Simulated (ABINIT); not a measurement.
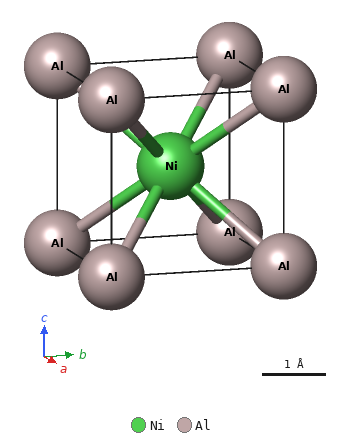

Fig. 1: The input geometry (ball-and-stick view of the cell of the calculation, seen slightly off an axis). An atom can appear more than once, as a periodic image. Near neighbours in the periodic cell (some may lie outside the picture): Ni has 8 Al at 2.50 Å; Al has 8 Ni at 2.50 Å.

Phonon calculation of AlNi (part 1 of 4)

- system: AlNi (2 atoms in the cell)
- method: Kohn-Sham DFT of a periodic cell, PBE, PseudoDojo NC SR PBE v0.4.1 standard, spin-polarised (ABINIT 10.8.3)

The structure derives from an entry of the Crystallography Open Database.

**The input**
```
ndtset 2

pp_dirpath "./"
pseudos "Ni.upf, Al.upf"

acell 3*1.0 Angstrom
rprim
     2.8920507800     0.0000000000     0.0000000000
     0.0000000000     2.8920507800     0.0000000000
     0.0000000000     0.0000000000     2.8920507800
ntypat 2
znucl 28 13
natom 2
typat 1 2
chkprim 0
chksymtnons 0
tolsym 1.0e-6
xred
            1/2            1/2            1/2
            0.0            0.0            0.0

ecut 49.0
ecutsm 0.5

ngkpt 12 12 12
nshiftk 1
shiftk 0.0 0.0 0.0

ixc 11

nband 19
occopt 7
tsmear 0.2 eV

nsppol 2
spinat
     0.0000000000     0.0000000000     1.0000000000
     0.0000000000     0.0000000000     0.0000000000

nstep 80

prteig 0
prtebands 0
prtwf 0
prtden 0
prtpot 0

kptopt1 1
tolvrs1 1.0e-15
prtwf1 1
tolwfr1 1.0e-14
nbdbuf1 4
nline1 6

rfphon2 1
rfatpol2 1 2
rfdir2 1 1 1
getwfk2 1
kptopt2 2
nqpt2 1
qpt2 0.0 0.0 0.0
tolvrs2 1.0e-9
```

**File mrgddb.in**
```
merged_DDB
AlNi
2
runo_DS1_DDB
runo_DS2_DDB
```

**File anaddb.abi**
```
ddb_filepath "merged_DDB"
output_file "anaddb.abo"
outdata_prefix "ana"
asr 1
chneut 0
dipdip 0
dieflag 0
enunit 0
eivec 1
nph1l 1
qph1l 0.0 0.0 0.0 1.0
```

Launched with:
```bash
mpirun --bind-to none -np 4 abinit run.abi > log 2>&1
mrgddb < mrgddb.in > mrgddb.log 2>&1
anaddb anaddb.abi > anaddb.log 2>&1
```

**Output**
```
.Version 10.8.3 of ABINIT
 DATASET    1 : space group Pm -3 m (#221); Bravais cP (primitive cubic)
================================================================================
 Values of the parameters that define the memory need for DATASET  1.
     intxc =       0    ionmov =       0      iscf =       7    lmnmax =       6
     lnmax =       6     mgfft =      36  mpssoang =       3    mqgrid =    3001
     natom =       2  nloc_mem =       1    nspden =       2   nspinor =       1
    nsppol =       2      nsym =      48    n1xccc =    2501    ntypat =       2
    occopt =       7   xclevel =       2
       mpw =        2693          nfft =       46656          nkpt =          84
================================================================================
================================================================================

 DATASET    2 : space group Pm -3 m (#221); Bravais cP (primitive cubic)
================================================================================
 Values of the parameters that define the memory need for DATASET  2 (RF).
     intxc =       0      iscf =       7    lmnmax =       6     lnmax =       6
     mgfft =      36  mpssoang =       3    mqgrid =    3001     natom =       2
  nloc_mem =       1    nspden =       2   nspinor =       1    nsppol =       2
      nsym =      48    n1xccc =    2501    ntypat =       2    occopt =       7
   xclevel =       2
      nfft =       46656          nkpt =         868
================================================================================
================================================================================

--------------------------------------------------------------------------------
------------- Echo of variables that govern the present computation ------------
--------------------------------------------------------------------------------
 -outvars: echo values of preprocessed input variables --------
            acell      1.8897261259E+00  1.8897261259E+00  1.8897261259E+00 Bohr
              amu      5.86900000E+01  2.69815390E+01
          chkprim           0
      chksymtnons           0
             ecut      4.90000000E+01 Hartree
           ecutsm      5.00000000E-01 Hartree
           getwfk1          0
           getwfk2          1
                       outvar_i_n : Printing only first  50 k-points.
              ixc          11
           jdtset        1    2
                       outvar_i_n : Printing only first  50 k-points.
           kptopt1          1
           kptopt2          2
         kptrlatt       12    0    0      0   12    0      0    0   12
          kptrlen      6.55822070E+01
            natom           2
            nband1         19
            nband2         19
           nbdbuf1          4
           nbdbuf2          2
           ndtset           2
            ngfft          36      36      36
             nkpt1         84
             nkpt2        868
            nline1          6
            nline2          4
             nqpt1          0
             nqpt2          1
           nspden           2
           nsppol           2
            nstep          80
             nsym          48
           ntypat           2
                       prtocc : prtvol=0, do not print more k-points.
                       1.000000  1.000000  1.000000  1.000000  1.000000  1.000000
                       1.000000  1.000000  1.000000  1.000000  1.000000  0.000000
                       0.000000  0.000000  0.000000  0.000000  0.000000  0.000000
                       0.000000
                       1.000000  1.000000  1.000000  1.000000  1.000000  1.000000
                       1.000000  1.000000  1.000000  1.000000  1.000000  0.000000
                       0.000000  0.000000  0.000000  0.000000  0.000000  0.000000
                       0.000000
                       1.000000  1.000000  1.000000  1.000000  1.000000  1.000000
                       1.000000  1.000000  1.000000  1.000000  1.000000  0.000000
                       0.000000  0.000000  0.000000  0.000000  0.000000  0.000000
                       0.000000
                       1.000000  1.000000  1.000000  1.000000  1.000000  1.000000
                       1.000000  1.000000  1.000000  1.000000  1.000000  0.000000
                       0.000000  0.000000  0.000000  0.000000  0.000000  0.000000
                       0.000000
                       1.000000  1.000000  1.000000  1.000000  1.000000  1.000000
                       1.000000  1.000000  1.000000  1.000000  1.000000  0.000000
                       0.000000  0.000000  0.000000  0.000000  0.000000  0.000000
                       0.000000
                       1.000000  1.000000  1.000000  1.000000  1.000000  1.000000
                       1.000000  1.000000  1.000000  1.000000  1.000000  0.000000
                       0.000000  0.000000  0.000000  0.000000  0.000000  0.000000
                       0.000000
                       1.000000  1.000000  1.000000  1.000000  1.000000  1.000000
                       1.000000  1.000000  1.000000  1.000000  1.000000  0.000000
                       0.000000  0.000000  0.000000  0.000000  0.000000  0.000000
                       0.000000
                       1.000000  1.000000  1.000000  1.000000  1.000000  1.000000
                       1.000000  1.000000  1.000000  1.000000  1.000000  0.000000
                       0.000000  0.000000  0.000000  0.000000  0.000000  0.000000
                       0.000000
                       1.000000  1.000000  1.000000  1.000000  1.000000  1.000000
                       1.000000  1.000000  1.000000  1.000000  1.000000  0.000000
                       0.000000  0.000000  0.000000  0.000000  0.000000  0.000000
                       0.000000
                       1.000000  1.000000  1.000000  1.000000  1.000000  1.000000
                       1.000000  1.000000  1.000000  1.000000  1.000000  0.000000
                       0.000000  0.000000  0.000000  0.000000  0.000000  0.000000
                       0.000000
                       1.000000  1.000000  1.000000  1.000000  1.000000  1.000000
                       1.000000  1.000000  1.000000  1.000000  1.000000  0.000000
                       0.000000  0.000000  0.000000  0.000000  0.000000  0.000000
                       0.000000
                       1.000000  1.000000  1.000000  1.000000  1.000000  1.000000
                       1.000000  1.000000  1.000000  1.000000  1.000000  0.000000
                       0.000000  0.000000  0.000000  0.000000  0.000000  0.000000
                       0.000000
                       1.000000  1.000000  1.000000  1.000000  1.000000  1.000000
                       1.000000  1.000000  1.000000  1.000000  1.000000  0.000000
                       0.000000  0.000000  0.000000  0.000000  0.000000  0.000000
                       0.000000
                       1.000000  1.000000  1.000000  1.000000  1.000000  1.000000
                       1.000000  1.000000  1.000000  1.000000  1.000000  0.000000
                       0.000000  0.000000  0.000000  0.000000  0.000000  0.000000
                       0.000000
                       1.000000  1.000000  1.000000  1.000000  1.000000  1.000000
                       1.000000  1.000000  1.000000  1.000000  1.000000  0.000000
                       0.000000  0.000000  0.000000  0.000000  0.000000  0.000000
                       0.000000
                       1.000000  1.000000  1.000000  1.000000  1.000000  1.000000
                       1.000000  1.000000  1.000000  1.000000  1.000000  0.000000
                       0.000000  0.000000  0.000000  0.000000  0.000000  0.000000
                       0.000000
                       1.000000  1.000000  1.000000  1.000000  1.000000  1.000000
                       1.000000  1.000000  1.000000  1.000000  1.000000  0.000000
                       0.000000  0.000000  0.000000  0.000000  0.000000  0.000000
                       0.000000
                       1.000000  1.000000  1.000000  1.000000  1.000000  1.000000
                       1.000000  1.000000  1.000000  1.000000  1.000000  0.000000
                       0.000000  0.000000  0.000000  0.000000  0.000000  0.000000
                       0.000000
                       1.000000  1.000000  1.000000  1.000000  1.000000  1.000000
                       1.000000  1.000000  1.000000  1.000000  1.000000  0.000000
                       0.000000  0.000000  0.000000  0.000000  0.000000  0.000000
                       0.000000
                       1.000000  1.000000  1.000000  1.000000  1.000000  1.000000
                       1.000000  1.000000  1.000000  1.000000  1.000000  0.000000
                       0.000000  0.000000  0.000000  0.000000  0.000000  0.000000
                       0.000000
                       1.000000  1.000000  1.000000  1.000000  1.000000  1.000000
                       1.000000  1.000000  1.000000  1.000000  1.000000  0.000000
                       0.000000  0.000000  0.000000  0.000000  0.000000  0.000000
                       0.000000
                       1.000000  1.000000  1.000000  1.000000  1.000000  1.000000
                       1.000000  1.000000  1.000000  1.000000  1.000000  0.000000
                       0.000000  0.000000  0.000000  0.000000  0.000000  0.000000
                       0.000000
                       1.000000  1.000000  1.000000  1.000000  1.000000  1.000000
                       1.000000  1.000000  1.000000  1.000000  1.000000  0.000000
                       0.000000  0.000000  0.000000  0.000000  0.000000  0.000000
                       0.000000
                       1.000000  1.000000  1.000000  1.000000  1.000000  1.000000
                       1.000000  1.000000  1.000000  1.000000  1.000000  0.000000
                       0.000000  0.000000  0.000000  0.000000  0.000000  0.000000
                       0.000000
                       1.000000  1.000000  1.000000  1.000000  1.000000  1.000000
                       1.000000  1.000000  1.000000  1.000000  1.000000  0.000000
                       0.000000  0.000000  0.000000  0.000000  0.000000  0.000000
                       0.000000
                       1.000000  1.000000  1.000000  1.000000  1.000000  1.000000
                       1.000000  1.000000  1.000000  1.000000  1.000000  0.000000
                       0.000000  0.000000  0.000000  0.000000  0.000000  0.000000
                       0.000000
                       1.000000  1.000000  1.000000  1.000000  1.000000  1.000000
                       1.000000  1.000000  1.000000  1.000000  1.000000  0.000000
                       0.000000  0.000000  0.000000  0.000000  0.000000  0.000000
                       0.000000
                       1.000000  1.000000  1.000000  1.000000  1.000000  1.000000
                       1.000000  1.000000  1.000000  1.000000  1.000000  0.000000
                       0.000000  0.000000  0.000000  0.000000  0.000000  0.000000
                       0.000000
                       1.000000  1.000000  1.000000  1.000000  1.000000  1.000000
                       1.000000  1.000000  1.000000  1.000000  1.000000  0.000000
                       0.000000  0.000000  0.000000  0.000000  0.000000  0.000000
                       0.000000
                       1.000000  1.000000  1.000000  1.000000  1.000000  1.000000
                       1.000000  1.000000  1.000000  1.000000  1.000000  0.000000
                       0.000000  0.000000  0.000000  0.000000  0.000000  0.000000
                       0.000000
                       1.000000  1.000000  1.000000  1.000000  1.000000  1.000000
                       1.000000  1.000000  1.000000  1.000000  1.000000  0.000000
                       0.000000  0.000000  0.000000  0.000000  0.000000  0.000000
                       0.000000
                       1.000000  1.000000  1.000000  1.000000  1.000000  1.000000
                       1.000000  1.000000  1.000000  1.000000  1.000000  0.000000
                       0.000000  0.000000  0.000000  0.000000  0.000000  0.000000
                       0.000000
                       1.000000  1.000000  1.000000  1.000000  1.000000  1.000000
                       1.000000  1.000000  1.000000  1.000000  1.000000  0.000000
                       0.000000  0.000000  0.000000  0.000000  0.000000  0.000000
                       0.000000
                       1.000000  1.000000  1.000000  1.000000  1.000000  1.000000
                       1.000000  1.000000  1.000000  1.000000  1.000000  0.000000
                       0.000000  0.000000  0.000000  0.000000  0.000000  0.000000
                       0.000000
                       1.000000  1.000000  1.000000  1.000000  1.000000  1.000000
                       1.000000  1.000000  1.000000  1.000000  0.000000  0.000000
                       0.000000  0.000000  0.000000  0.000000  0.000000  0.000000
                       0.000000
                       1.000000  1.000000  1.000000  1.000000  1.000000  1.000000
                       1.000000  1.000000  1.000000  1.000000  0.000000  0.000000
                       0.000000  0.000000  0.000000  0.000000  0.000000  0.000000
                       0.000000
                       1.000000  1.000000  1.000000  1.000000  1.000000  1.000000
                       1.000000  1.000000  1.000000  1.000000  0.000000  0.000000
                       0.000000  0.000000  0.000000  0.000000  0.000000  0.000000
                       0.000000
                       1.000000  1.000000  1.000000  1.000000  1.000000  1.000000
                       1.000000  1.000000  1.000000  1.000000  0.000000  0.000000
                       0.000000  0.000000  0.000000  0.000000  0.000000  0.000000
                       0.000000
                       1.000000  1.000000  1.000000  1.000000  1.000000  1.000000
                       1.000000  1.000000  1.000000  1.000000  0.000000  0.000000
                       0.000000  0.000000  0.000000  0.000000  0.000000  0.000000
                       0.000000
                       1.000000  1.000000  1.000000  1.000000  1.000000  1.000000
                       1.000000  1.000000  1.000000  1.000000  0.000000  0.000000
                       0.000000  0.000000  0.000000  0.000000  0.000000  0.000000
                       0.000000
                       1.000000  1.000000  1.000000  1.000000  1.000000  1.000000
                       1.000000  1.000000  1.000000  1.000000  0.000000  0.000000
                       0.000000  0.000000  0.000000  0.000000  0.000000  0.000000
                       0.000000
                       1.000000  1.000000  1.000000  1.000000  1.000000  1.000000
                       1.000000  1.000000  1.000000  1.000000  0.000000  0.000000
                       0.000000  0.000000  0.000000  0.000000  0.000000  0.000000
                       0.000000
                       1.000000  1.000000  1.000000  1.000000  1.000000  1.000000
                       1.000000  1.000000  1.000000  1.000000  0.000000  0.000000
                       0.000000  0.000000  0.000000  0.000000  0.000000  0.000000
                       0.000000
                       1.000000  1.000000  1.000000  1.000000  1.000000  1.000000
                       1.000000  1.000000  1.000000  1.000000  0.000000  0.000000
                       0.000000  0.000000  0.000000  0.000000  0.000000  0.000000
                       0.000000
                       1.000000  1.000000  1.000000  1.000000  1.000000  1.000000
                       1.000000  1.000000  1.000000  1.000000  0.000000  0.000000
                       0.000000  0.000000  0.000000  0.000000  0.000000  0.000000
                       0.000000
                       1.000000  1.000000  1.000000  1.000000  1.000000  1.000000
                       1.000000  1.000000  1.000000  1.000000  0.000000  0.000000
                       0.000000  0.000000  0.000000  0.000000  0.000000  0.000000
                       0.000000
                       1.000000  1.000000  1.000000  1.000000  1.000000  1.000000
                       1.000000  1.000000  1.000000  1.000000  0.000000  0.000000
                       0.000000  0.000000  0.000000  0.000000  0.000000  0.000000
                       0.000000
                       1.000000  1.000000  1.000000  1.000000  1.000000  1.000000
                       1.000000  1.000000  1.000000  1.000000  0.000000  0.000000
                       0.000000  0.000000  0.000000  0.000000  0.000000  0.000000
                       0.000000
                       1.000000  1.000000  1.000000  1.000000  1.000000  1.000000
                       1.000000  1.000000  1.000000  1.000000  0.000000  0.000000
                       0.000000  0.000000  0.000000  0.000000  0.000000  0.000000
                       0.000000
                       1.000000  1.000000  1.000000  1.000000  1.000000  1.000000
                       1.000000  1.000000  1.000000  1.000000  0.000000  0.000000
                       0.000000  0.000000  0.000000  0.000000  0.000000  0.000000
                       0.000000
                       prtocc : prtvol=0, do not print more k-points.
                       prtocc : prtvol=0, do not print more k-points.
                       1.000000  1.000000  1.000000  1.000000  1.000000  1.000000
                       1.000000  1.000000  1.000000  1.000000  1.000000  0.000000
                       0.000000  0.000000  0.000000  0.000000  0.000000  0.000000
                       0.000000
                       1.000000  1.000000  1.000000  1.000000  1.000000  1.000000
                       1.000000  1.000000  1.000000  1.000000  1.000000  0.000000
                       0.000000  0.000000  0.000000  0.000000  0.000000  0.000000
                       0.000000
                       1.000000  1.000000  1.000000  1.000000  1.000000  1.000000
                       1.000000  1.000000  1.000000  1.000000  1.000000  0.000000
                       0.000000  0.000000  0.000000  0.000000  0.000000  0.000000
                       0.000000
                       1.000000  1.000000  1.000000  1.000000  1.000000  1.000000
                       1.000000  1.000000  1.000000  1.000000  1.000000  0.000000
                       0.000000  0.000000  0.000000  0.000000  0.000000  0.000000
                       0.000000
                       1.000000  1.000000  1.000000  1.000000  1.000000  1.000000
                       1.000000  1.000000  1.000000  1.000000  1.000000  0.000000
                       0.000000  0.000000  0.000000  0.000000  0.000000  0.000000
                       0.000000
                       1.000000  1.000000  1.000000  1.000000  1.000000  1.000000
                       1.000000  1.000000  1.000000  1.000000  1.000000  0.000000
```

The PBE phonon run behind this took 6.8 min on 4 MPI ranks of Arm Neoverse V2. The host was shared, so the time is rough.
